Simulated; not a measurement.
# The hydrogen on a lattice site H_Br in Na3BrO (Pm-3m) at charge −1

Aim: the structure, spin and electronic states of H_Br in Na3BrO (Pm-3m) with charge −1. The model is a cell of 60 host atoms with 1 Br taken out and 1 H put in.

Program: an electronic-structure code. Level of theory: plane-wave PAW DFT, PBEsol; relaxation and single points of a defect supercell at fixed charge in a uniform background. Results are calculated unless marked as measured.

**1. Starting point**

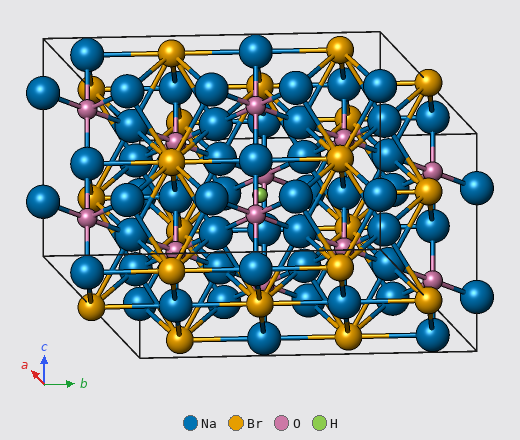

The starting structure, seen from a free direction (sodium blue, bromine orange, oxygen pink, hydrogen green). Some periodic images of atoms are drawn too.

The cell holds 60 atoms: 36 Na, 11 Br, 12 O and 1 H. Its edges and angles: a = 10.156 Å, b = 12.847 Å, c = 9.084 Å, α = 90.0°, β = 90.0°, γ = 108.4°. It derives from Na3BrO (space group Pm-3m). Nearest the centre at fractional (0.667, 0.667, 0.500): H57 at 0.00 Å, Na36 at 3.21 Å, Na51 at 3.21 Å, Na52 at 3.21 Å, Na32 at 3.21 Å, Na24 at 3.21 Å, Na33 at 3.21 Å, Na48 at 3.21 Å. The cell carries charge −1.

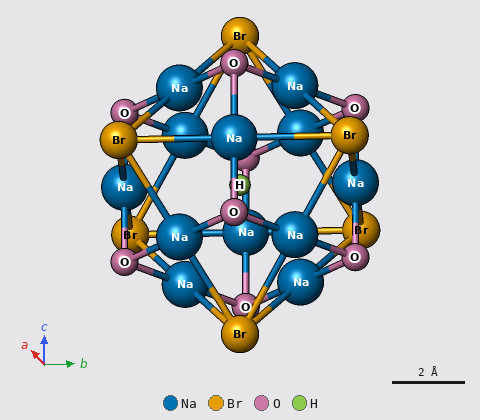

The atoms within 5 Å of the centre.

Screening for the image-charge correction: ε∞ = 3.26, ε0 = 9.40, from a response run on this crystal (DFPT, PBEsol) at that run's own cell.

The cell's shortest repeat is 9.1 Å.

The run is spin-polarised, with the moment locked to 1 μB.

**2. Relaxation, PBEsol**

Each atom starts 0.05 Å or so off its site in a random direction: a symmetric start keeps its symmetry, and would miss off-centre moves and Jahn–Teller distortions. Forces are taken at one point at (¼, ¼, ¼). The cell holds 1 electron more than the neutral one, with a uniform background that keeps it neutral on the whole. The electron count is odd, so at least one spin is unpaired; this run locks the moment at 1 μB.

qm1_M1.relax/input.yaml

```yaml
crystal:
  lattice:
    - [9.08406599, 4.54203299, 0.0]
    - [-9.08406599, 9.08406599, 0.0]
    - [0.0, 0.0, 9.08406599]
  atoms:
    - { symbol: Na, position: [0.16666667, 0.16666667, 0.25] }
    - { symbol: Na, position: [0.5, 0.0, 0.25] }
    - { symbol: Na, position: [0.83333333, 0.33333333, 0.25] }
    - { symbol: Na, position: [0.16666667, 0.41666667, 0.25] }
    - { symbol: Na, position: [0.5, 0.25, 0.25] }
    - { symbol: Na, position: [0.83333333, 0.08333333, 0.25] }
    - { symbol: Na, position: [0.0, 0.25, 0.0] }
    - { symbol: Na, position: [0.33333333, 0.08333333, 0.0] }
    - { symbol: Na, position: [0.66666667, 0.41666667, 0.0] }
    - { symbol: Br, position: [0.0, 0.0, 0.0] }
    - { symbol: Br, position: [0.33333333, 0.33333333, 0.0] }
    - { symbol: Br, position: [0.66666667, 0.16666667, 0.0] }
    - { symbol: O, position: [0.0, 0.25, 0.25] }
    - { symbol: O, position: [0.33333333, 0.08333333, 0.25] }
    - { symbol: O, position: [0.66666667, 0.41666667, 0.25] }
    - { symbol: Na, position: [0.16666667, 0.16666667, 0.75] }
    - { symbol: Na, position: [0.5, 0.0, 0.75] }
    - { symbol: Na, position: [0.83333333, 0.33333333, 0.75] }
    - { symbol: Na, position: [0.16666667, 0.41666667, 0.75] }
    - { symbol: Na, position: [0.5, 0.25, 0.75] }
    - { symbol: Na, position: [0.83333333, 0.08333333, 0.75] }
    - { symbol: Na, position: [0.0, 0.25, 0.5] }
    - { symbol: Na, position: [0.33333333, 0.08333333, 0.5] }
    - { symbol: Na, position: [0.66666667, 0.41666667, 0.5] }
    - { symbol: Br, position: [0.0, 0.0, 0.5] }
    - { symbol: Br, position: [0.33333333, 0.33333333, 0.5] }
    - { symbol: Br, position: [0.66666667, 0.16666667, 0.5] }
    - { symbol: O, position: [0.0, 0.25, 0.75] }
    - { symbol: O, position: [0.33333333, 0.08333333, 0.75] }
    - { symbol: O, position: [0.66666667, 0.41666667, 0.75] }
    - { symbol: Na, position: [0.16666667, 0.66666667, 0.25] }
    - { symbol: Na, position: [0.5, 0.5, 0.25] }
    - { symbol: Na, position: [0.83333333, 0.83333333, 0.25] }
    - { symbol: Na, position: [0.16666667, 0.91666667, 0.25] }
    - { symbol: Na, position: [0.5, 0.75, 0.25] }
    - { symbol: Na, position: [0.83333333, 0.58333333, 0.25] }
    - { symbol: Na, position: [0.0, 0.75, 0.0] }
    - { symbol: Na, position: [0.33333333, 0.58333333, 0.0] }
    - { symbol: Na, position: [0.66666667, 0.91666667, 0.0] }
    - { symbol: Br, position: [0.0, 0.5, 0.0] }
    - { symbol: Br, position: [0.33333333, 0.83333333, 0.0] }
    - { symbol: Br, position: [0.66666667, 0.66666667, 0.0] }
    - { symbol: O, position: [0.0, 0.75, 0.25] }
    - { symbol: O, position: [0.33333333, 0.58333333, 0.25] }
    - { symbol: O, position: [0.66666667, 0.91666667, 0.25] }
    - { symbol: Na, position: [0.16666667, 0.66666667, 0.75] }
    - { symbol: Na, position: [0.5, 0.5, 0.75] }
    - { symbol: Na, position: [0.83333333, 0.83333333, 0.75] }
    - { symbol: Na, position: [0.16666667, 0.91666667, 0.75] }
    - { symbol: Na, position: [0.5, 0.75, 0.75] }
    - { symbol: Na, position: [0.83333333, 0.58333333, 0.75] }
    - { symbol: Na, position: [0.0, 0.75, 0.5] }
    - { symbol: Na, position: [0.33333333, 0.58333333, 0.5] }
    - { symbol: Na, position: [0.66666667, 0.91666667, 0.5] }
    - { symbol: Br, position: [0.0, 0.5, 0.5] }
    - { symbol: Br, position: [0.33333333, 0.83333333, 0.5] }
    - { symbol: H, position: [0.66666667, 0.66666667, 0.5] }
    - { symbol: O, position: [0.0, 0.75, 0.75] }
    - { symbol: O, position: [0.33333333, 0.58333333, 0.75] }
    - { symbol: O, position: [0.66666667, 0.91666667, 0.75] }
  host:
    repeats: [1, 2, 2]
    atoms:
      - { symbol: Na, position: [0.16666667, 0.33333333, 0.5] }
      - { symbol: Na, position: [0.5, 0.0, 0.5] }
      # ... 13 more atoms of the perfect host
total_charge: -1
basis:
  ecutwfc: 420
  xc_grid: 2
hamiltonian:
  xc: pbesol
kpoints:
  mp_grid: { grid: [1, 1, 1], shift: [0.25, 0.25, 0.25] }
magnetization:
  spin_polarized: true
  initial_magnetization: 1
  spin_locking: { lock_magnetization: hard }
scf:
  occupations: { method: fixed }
  max_iter: 60
output:
  forces: true
  charged_corrections:
    epsilon: 3.26
    static_epsilon: 9.4
    defect_position: [0.666667, 0.666667, 0.5]
relax:
  f_tol: 0.02
  max_steps: 80
  random_displacement: { amplitude: 0.05, seed: 7695 }
checkpoint:
  write: "../qm1_M1.relax.run"
  compress: false
  write_wavefunctions: true
  write_every: 100000
```

On the command line:

```bash
$ dft run input.yaml --threads 4 --pin off --max-ram 7536MiB --backend cpu --events-out ev --progress --plain --runs-dir out
```

Numbers of over 12 decimals in the logs are rounded to 6 here.

The log of the run:

```text
[... repeated set-up lines and file paths are left out, and long positions are rounded to six places ...]
Engine: dft, x86_64-unknown-linux-gnu
Pseudopotentials: kind: paw
Pseudopotential: Na, paw, valence charge 9, recommended cutoff 420 eV (normal), Na.paw
Pseudopotential: Br, paw, valence charge 7, recommended cutoff 420 eV (normal), Br.paw
Pseudopotential: O, paw, valence charge 6, recommended cutoff 420 eV (normal), O.paw
Pseudopotential: H, paw, valence charge 1, recommended cutoff 420 eV (normal), H.paw
Functional definition: PBEsol
  exchange = pbesol_x
  correlation = pbesol_c
Crystal: 60 atoms, lattice volume = 1124.429 Å³
Basis set: ecut = 420 eV, 22007 PW (Γ), exchange–correlation on 144×180×128 points (8 copies of the dense FFT grid, shifted against one another)
Bands: 298, of which v1, the nominal top of the filled ones, is band 238 counted from 1 (237 counted from 0)
Symmetry: 1 space group operations
k-points: 1
Non-local potential: Na, projectors of the file, l = 0: 3, l = 1: 2, l = 2: 1
Non-local potential: Br, projectors of the file, l = 0: 2, l = 1: 2, l = 2: 2
Non-local potential: O, projectors of the file, l = 0: 2, l = 1: 2, l = 2: 1
Non-local potential: H, projectors of the file, l = 0: 2, l = 1: 1
PAW form: soft (Blöchl's): semilocal exchange-correlation on the pseudo side does not see the compensation charge
PAW frozen core: Na, regenerated for the run's functional, and the local potential with it (the file was generated under x = pbe(κ = 0.804, μ = 0.219515), c = pbe(β = 0.066725))
PAW frozen core: Br, regenerated for the run's functional, and the local potential with it (the file was generated under x = pbe(κ = 0.804, μ = 0.219515), c = pbe(β = 0.066725))
PAW frozen core: O, regenerated for the run's functional, and the local potential with it (the file was generated under x = pbe(κ = 0.804, μ = 0.219515), c = pbe(β = 0.066725))
PAW one-centre angular grid: Na, 110 points (default); XC on 64 Gauss nodes
PAW one-centre angular grid: Br, 110 points (default); XC on 64 Gauss nodes
PAW one-centre angular grid: O, 110 points (default); XC on 64 Gauss nodes
PAW one-centre angular grid: H, 110 points (default); XC on 64 Gauss nodes
Starting moments: Σ|m| = 1 μB on 60 of 60 sites
Initial wavefunctions: pseudopotential atomic-orbital guess
Functional: x = pbesol(κ = 0.804, μ = 0.123457), c = pbesol(β = 0.046)
SCF iter   1: F=—  HF=-90048.327279 eV  |F-HF|=—  |Δ(HF+E_count)|=         —  Δρ=3.62e-2 (↑3.45e-2 ↓3.62e-2)  dr2=6.83e1  dr2_m=2.47e-2  M=1.000 μB ∫|m|=1.003 μB  β_m=0.30  ethr=3.10e-3  ⟨swp⟩=5.0  Hψ=1946  notcnv=0  defer=116
preconditioner: auto → Resta (q_TF=auto, 2.363 Å⁻¹)  ε∞=4.2  [insulator: Δε(μ)=0.212 eV  Ē_g=7.330 eV  n_scr=252 (ndim 8)  ℏωp=13.1 eV  f_vac=0.000  ε∞_Penn≈4.2]
spin=Collinear: Resta preconditioning applied to the charge; magnetization (m = ρ↑ − ρ↓) channel mixes plain (no charge-response kernel on spin).
SCF iter   2: F=—  HF=-90032.777815 eV  |F-HF|=—  |Δ(HF+E_count)|=    1.55e1  Δρ=2.07e-2 (↑1.93e-2 ↓2.07e-2)  dr2=2.86e1  dr2_m=9.87e-3  M=1.000 μB ∫|m|=1.002 μB  β_m=0.51  ethr=3.10e-3  ⟨swp⟩=3.0  Hψ=1119  notcnv=0  defer=114
SCF iter   3: F=—  HF=-90022.378440 eV  |F-HF|=—  |Δ(HF+E_count)|=    1.04e1  Δρ=7.92e-3 (↑7.85e-3 ↓7.92e-3)  dr2=3.50e0  dr2_m=1.31e-3  M=1.000 μB ∫|m|=1.020 μB  β_m=0.57  ethr=3.10e-3  ⟨swp⟩=3.0  Hψ=1054  notcnv=0  defer=117
SCF iter   4: F=—  HF=-90021.279805 eV  |F-HF|=—  |Δ(HF+E_count)|=    1.10e0  Δρ=3.37e-3 (↑3.27e-3 ↓3.37e-3)  dr2=1.01e0  dr2_m=2.98e-4  M=1.000 μB ∫|m|=1.030 μB  β_m=0.65  ethr=7.36e-4  ⟨swp⟩=2.0  Hψ=793  notcnv=0  defer=117
SCF iter   5: F=—  HF=-90021.041769 eV  |F-HF|=—  |Δ(HF+E_count)|=   2.38e-1  Δρ=1.09e-3 (↑1.06e-3 ↓1.09e-3)  dr2=5.37e-2  dr2_m=5.05e-5  M=1.000 μB ∫|m|=1.041 μB  β_m=0.82  ethr=2.12e-4  ⟨swp⟩=3.0  Hψ=634  notcnv=0  defer=117
SCF iter   6: F=—  HF=-90021.061469 eV  |F-HF|=—  |Δ(HF+E_count)|=   1.97e-2  Δρ=7.18e-4 (↑7.11e-4 ↓7.18e-4)  dr2=2.09e-2  dr2_m=3.90e-6  M=1.000 μB ∫|m|=1.041 μB  β_m=0.70  ethr=1.13e-5  ⟨swp⟩=2.5  Hψ=828  notcnv=0  defer=117
SCF iter   7: F=—  HF=-90021.059355 eV  |F-HF|=—  |Δ(HF+E_count)|=   2.11e-3  Δρ=2.59e-4 (↑2.59e-4 ↓2.55e-4)  dr2=2.92e-3  dr2_m=1.53e-6  M=1.000 μB ∫|m|=1.041 μB  β_m=0.66  ethr=4.41e-6  ⟨swp⟩=2.0  Hψ=655  notcnv=0  defer=117
SCF iter   8: F=—  HF=-90021.060283 eV  |F-HF|=—  |Δ(HF+E_count)|=   9.28e-4  Δρ=5.74e-5 (↑5.74e-5 ↓5.74e-5)  dr2=1.47e-4  dr2_m=2.53e-7  M=1.000 μB ∫|m|=1.041 μB  β_m=0.75  ethr=6.14e-7  ⟨swp⟩=2.0  Hψ=705  notcnv=0  defer=117
SCF iter   9: F=—  HF=-90021.060458 eV  |F-HF|=—  |Δ(HF+E_count)|=   1.75e-4  Δρ=1.86e-5 (↑1.86e-5 ↓1.86e-5)  dr2=1.76e-5  dr2_m=2.38e-8  M=1.000 μB ∫|m|=1.041 μB  β_m=0.88  ethr=3.10e-8  ⟨swp⟩=2.0  Hψ=627  notcnv=0  defer=117
SCF iter  10: F=—  HF=-90021.060479 eV  |F-HF|=—  |Δ(HF+E_count)|=   2.15e-5  Δρ=1.75e-5 (↑1.75e-5 ↓1.75e-5)  dr2=1.27e-5  dr2_m=1.74e-9  M=1.000 μB ∫|m|=1.041 μB  β_m=0.66  ethr=2.11e-9  ⟨swp⟩=4.0  Hψ=1612  notcnv=0
SCF iter  11: F=-90021.060477 eV  HF=-90021.060477 eV  |F-HF|=1.68e-7  |Δ(HF+E_count)|=   2.28e-6  Δρ=3.50e-6 (↑3.50e-6 ↓3.46e-6)  dr2=5.49e-7  dr2_m=2.00e-9  M=1.000 μB ∫|m|=1.041 μB  ethr=2.11e-9  ⟨swp⟩=3.0  Hψ=1244  notcnv=0
SCF 1 converged in 11 iterations: F = -90021.060477 eV  dr2 = 5.49e-7
  greatest PAW one-centre occupation: 0.999 electrons in one spin orbital (limit 2), on the Na atom at site 15 (counted from 0), in its partial waves of l = 0
relax step   1: F+E_penalty+E_count = -90021.06047735 eV  Δ(F+E_penalty+E_count) = +0.000e0 eV  max|allowed force component| = 3.897e-1 eV/Å  Δτ_max = 0.0000 Å  (11 SCF iters, dr2 threshold 1.00e-5 eV, accepted)
[... the SCF cycles and remarks between the steps are left out from here to the last step ...]
relax step   2: F+E_penalty+E_count = -90021.25264425 eV  Δ(F+E_penalty+E_count) = -1.922e-1 eV  max|allowed force component| = 2.897e-1 eV/Å  Δτ_max = 0.0761 Å  (7 SCF iters, dr2 threshold 9.49e-6 eV, accepted)
relax step   3: F+E_penalty+E_count = -90021.31896969 eV  Δ(F+E_penalty+E_count) = -6.633e-2 eV  max|allowed force component| = 6.886e-2 eV/Å  Δτ_max = 0.0418 Å  (6 SCF iters, dr2 threshold 5.25e-6 eV, accepted)
SCF iter   1: F=—  HF=-90021.327725 eV  |F-HF|=—  |Δ(HF+E_count)|=         —  Δρ=5.14e-4 (↑4.92e-4 ↓5.14e-4)  dr2=6.90e-3  dr2_m=9.35e-6  M=1.000 μB ∫|m|=1.042 μB  β_m=0.30  ethr=1.67e-5  ⟨swp⟩=5.0  Hψ=1041  notcnv=0  defer=117
SCF iter   2: F=—  HF=-90021.326530 eV  |F-HF|=—  |Δ(HF+E_count)|=   1.20e-3  Δρ=3.57e-4 (↑3.40e-4 ↓3.57e-4)  dr2=3.35e-3  dr2_m=4.60e-6  M=1.000 μB ∫|m|=1.041 μB  β_m=0.62  ethr=1.45e-6  ⟨swp⟩=1.0  Hψ=636  notcnv=0  defer=117
SCF iter   3: F=—  HF=-90021.325467 eV  |F-HF|=—  |Δ(HF+E_count)|=   1.06e-3  Δρ=1.22e-4 (↑1.20e-4 ↓1.22e-4)  dr2=6.45e-4  dr2_m=9.97e-8  M=1.000 μB ∫|m|=1.041 μB  β_m=0.53  ethr=7.05e-7  ⟨swp⟩=3.0  Hψ=882  notcnv=0  defer=117
SCF iter   4: F=—  HF=-90021.325353 eV  |F-HF|=—  |Δ(HF+E_count)|=   1.14e-4  Δρ=2.73e-5 (↑2.67e-5 ↓2.73e-5)  dr2=3.56e-5  dr2_m=2.35e-8  M=1.000 μB ∫|m|=1.041 μB  β_m=0.70  ethr=1.36e-7  ⟨swp⟩=2.0  Hψ=649  notcnv=0  defer=112
SCF iter   5: F=—  HF=-90021.326109 eV  |F-HF|=—  |Δ(HF+E_count)|=   7.56e-4  Δρ=6.72e-6 (↑6.52e-6 ↓6.72e-6)  dr2=3.52e-6  dr2_m=1.26e-9  M=1.000 μB ∫|m|=1.041 μB  β_m=0.80  ethr=7.51e-9  ⟨swp⟩=2.0  Hψ=649  notcnv=0  defer=112
SCF iter   6: F=—  HF=-90021.326110 eV  |F-HF|=—  |Δ(HF+E_count)|=   2.54e-7  Δρ=2.43e-6 (↑2.40e-6 ↓2.43e-6)  dr2=2.61e-7  dr2_m=1.46e-10  M=1.000 μB ∫|m|=1.041 μB  β_m=0.83  ethr=7.41e-10  ⟨swp⟩=2.0  Hψ=637  notcnv=0  defer=112
SCF iter   7: F=—  HF=-90021.326110 eV  |F-HF|=—  |Δ(HF+E_count)|=   9.05e-8  Δρ=2.49e-6 (↑2.48e-6 ↓2.49e-6)  dr2=2.56e-7  dr2_m=3.16e-11  M=1.000 μB ∫|m|=1.041 μB  β_m=0.66  ethr=2.11e-11  ⟨swp⟩=3.5  Hψ=1539  notcnv=0
SCF iter   8: F=-90021.326110 eV  HF=-90021.326110 eV  |F-HF|=3.77e-9  |Δ(HF+E_count)|=   3.40e-8  Δρ=5.23e-7 (↑5.17e-7 ↓5.23e-7)  dr2=1.26e-8  dr2_m=7.47e-12  M=1.000 μB ∫|m|=1.041 μB  ethr=2.11e-11  ⟨swp⟩=1.0  Hψ=1251  notcnv=0
SCF 4 converged in 8 iterations: F = -90021.326110 eV  dr2 = 1.26e-8
relax step   4: F+E_penalty+E_count = -90021.32610974 eV  Δ(F+E_penalty+E_count) = -7.140e-3 eV  max|allowed force component| = 1.368e-2 eV/Å  Δτ_max = 0.0159 Å  (8 SCF iters, accepted)
NSCF: frozen V_eff on 1 k-points
the band table was solved once a step of the walk had ended and its energy, with any forces and stress, was formed, with the checks that follow a solve (2529 applications of the Hamiltonian). They found nothing against the state; [...]
SCF converged after 8 iterations
Stability checked in part: among states of this total moment the steps that led to this state did not find it unstable. No probe was made; neither looks for a lower state of another moment (fixed_total_moment; see scf.lower_state_search)
Magnetization: 1.0000 μB (238.0000 up, 237.0000 down)
Absolute magnetization: 1.0456 μB (∫|ρ↑−ρ↓|, with the PAW one-centre terms)
Spin contamination: 0.0006 ħ² per cell (⟨S²⟩ above its minimum at these occupations)
Per-site moments (μB) at R_I (Å): [(0.00360499, 0.937466), (0.00234869, 0.937721), (0.00287831, 0.937199), [... 57 left out ...]
Free energy (F): -90021.326110 eV
Harris-Foulkes:  -90021.326110 eV  (|F-HF|=3.77e-9)
Internal energy: -90021.326110 eV  (E = F + TS)
E sigma→0 (E₀):  -90021.326110 eV
Fermi energy:    6.013688 (↑ 6.013688, ↓ 3.269679) eV
--- Per-component energies (eV) ---
  E_band       = -7671.546361
  E_kinetic    = 7948.197883
  E_local      = -54250.070878  (includes V_loc(G=0)·N_el)
  E_nonlocal   = 5539.569719
  E_hartree    = 19569.981661
  E_xc         = -5172.808115
  E_vxc        = -4103.621848  (∫ρ·V_xc dr)
  E_paw        = -35175.273290  (= ΣΔE_a)
  E_vpaw       = -1945.614229  (= ΣTr[D̂ρ^β])
  E_aug_tail   = 0.027297  (compensation charges beyond the density's cutoff)
  E_ewald      = -28484.357791
  E_core_change = 3.407404  (= ΣΔE_core)
  E_smearing   = -0.000000  (= −TS)
  E_closure    = 0.000000  (closes the sum)
  E_deformation_potential = -11.192687  (in the stress; not in F)
  Σ components = -90021.326110   (vs F -90021.326110, Δ=0.00e0)
--- Forces (eV/Å), atoms counted from 1 ---
  atom   1  Na     0.00256178     0.00248174    -0.00350873
  atom   2  Na     0.00113324     0.00040808     0.00473064
  [... 21 atoms left out ...]
  atom  24  Na     0.00618947    -0.00504443    -0.00184494
  [... 7 atoms left out ...]
  atom  32  Na    -0.00069258    -0.00704656    -0.00641991
  atom  33  Na    -0.00633889    -0.00554401     0.00203112
  [... 2 atoms left out ...]
  atom  36  Na    -0.00848910    -0.00219182     0.00281724
  [... 10 atoms left out ...]
  atom  47  Na    -0.00101280     0.00097410    -0.00035203
  atom  48  Na     0.00366833    -0.01135784     0.00524590
  [... 2 atoms left out ...]
  atom  51  Na     0.00207901    -0.00082725     0.00960547
  atom  52  Na     0.00122406     0.00186687     0.00160333
  [... 1 atom left out ...]
  atom  54  Na    -0.00297573    -0.00014857     0.00131260
  [... 2 atoms left out ...]
  atom  57  H     -0.00202558     0.00303556     0.00047255
  [... 3 atoms left out ...]
  max |Σ_I F_I| component: 1.89e-5 eV/Å
--- Charged-cell corrections in eV (Makov–Payne, q = -1.000 e, ε = 9.400) ---
  F (periodic)     = -90021.326110  (uncorrected; the corrections below are reported, never added to it)
  E_corr1          = +0.204511  (monopole, q²α_M/2εL)
  F Makov-Payne    = -90021.121598  (F + E_corr1; no measured alignment; for a localised charge, not one spread in a band: unchecked)
  no potential alignment in this run, which stands beside a crystal: run the host's input off dft write-host-input, and read the two finished runs by dft place-levels (neither reads a slab, a wire or a sheet, whose cell leaves a vacuum)
--- Band table (eV) ---
  k-point 0 ↑: bands = ["-46.6541", "-46.6513", "-46.6427", "-46.6392", [... 290 left out ...] "10.9444", "10.9622", "11.0025", "11.0323"]
  k-point 0 ↓: bands = ["-46.6524", "-46.6497", "-46.6406", "-46.6370", [... 290 left out ...] "11.0042", "11.0241", "11.0610", "11.0901"]
--- Relaxed structure (4 steps of the walk, 4 accepted, 0 SCFs on fresh bases) ---
  F+E_penalty+E_count = -90021.32610974 eV   max|allowed force component| = 1.368e-2 eV/Å
  atoms:
    - { symbol: Na, position: [0.165976, 0.166695, 0.250189] }
    - { symbol: Na, position: [0.499866, 8.13577980057767e-5, 0.250095] }
    [... 21 atoms left out ...]
    - { symbol: Na, position: [0.665679, 0.420315, 0.499691] }
    [... 7 atoms left out ...]
    - { symbol: Na, position: [0.502307, 0.503105, 0.253878] }
    - { symbol: Na, position: [0.830681, 0.830971, 0.254750] }
    [... 2 atoms left out ...]
    - { symbol: Na, position: [0.832617, 0.583658, 0.251533] }
    [... 10 atoms left out ...]
    - { symbol: Na, position: [0.500890, 0.501758, 0.746872] }
    - { symbol: Na, position: [0.831673, 0.832350, 0.745539] }
    [... 2 atoms left out ...]
    - { symbol: Na, position: [0.831197, 0.584736, 0.746933] }
    - { symbol: Na, position: [-0.005725, 0.748848, 0.500067] }
    [... 1 atom left out ...]
    - { symbol: Na, position: [0.666268, 0.912946, 0.500177] }
    [... 2 atoms left out ...]
    - { symbol: H, position: [0.667371, 0.669006, 0.499361] }
    [... 3 atoms left out ...]
```

Elapsed: 74 s, on 4 threads of Intel Xeon 6975P-C (Granite Rapids), shared host; peak memory 3.6 GiB; 4.7 min of CPU time.

Relaxation path:

```tsv
step	energy less that of the first step (eV)	largest force component (eV/Å)
1	0.0000	0.3897
2	-0.1922	0.2897
3	-0.2585	0.0689
4	-0.2656	0.0137
```

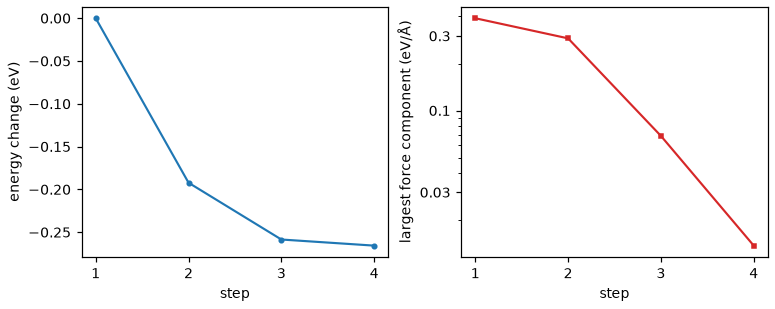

Energy and largest force along the relaxation.

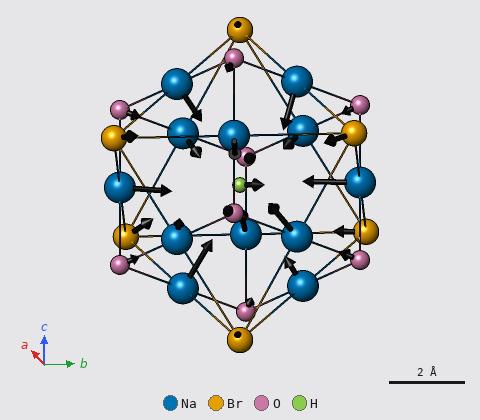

Displacements in the relaxation from the typed sites near the centre, exaggerated, the mean shift taken out; the longest in the cell stands for 0.06 Å.

The atoms that moved most (Å, from the sites as typed, ahead of the random displacement, the mean shift of all atoms taken out):

```tsv
atom	dx	dy	dz	length
Na33	0.004	-0.034	0.044	0.056
Na53	0.040	0.038	-0.003	0.055
Na32	-0.001	0.038	0.036	0.052
Na54	0.036	-0.036	0.002	0.052
Na52	-0.035	-0.037	0.001	0.051
Na24	-0.036	0.028	-0.002	0.045
Na48	0.000	-0.017	-0.040	0.043
Na51	-0.026	0.002	-0.027	0.038
```

The largest force component ends at 0.0137 eV/Å, within the tolerance of 0.02 eV/Å. The energy fell by 0.27 eV, counted from the randomly displaced start.

Neighbours of H57 at the end:

```tsv
atom	distance (Å)
Na33	3.136
Na54	3.137
Na52	3.150
Na48	3.158
Na53	3.167
Na32	3.173
Na35	3.176
Na50	3.179
Na51	3.184
Na24	3.189
Na47	3.199
Na36	3.202
```

[end of part 1 of 2]

[Logs are printed without paths, hosts, clocks, repeated set-up lines and the standing remarks that a program may print on its own settings, such as how far it seeks lower states.]

[Hosts, paths, dates, database ids (printed as entryN), source tags and the programs' standing remarks are cut or masked in the printed files.]

[A defect's name tells the site on which it was built; relaxed atoms can leave that site.]

[For some hosts the program warned that the k-mesh of the response run may be too coarse for force constants and the static dielectric constant; such warnings are not shown here.]
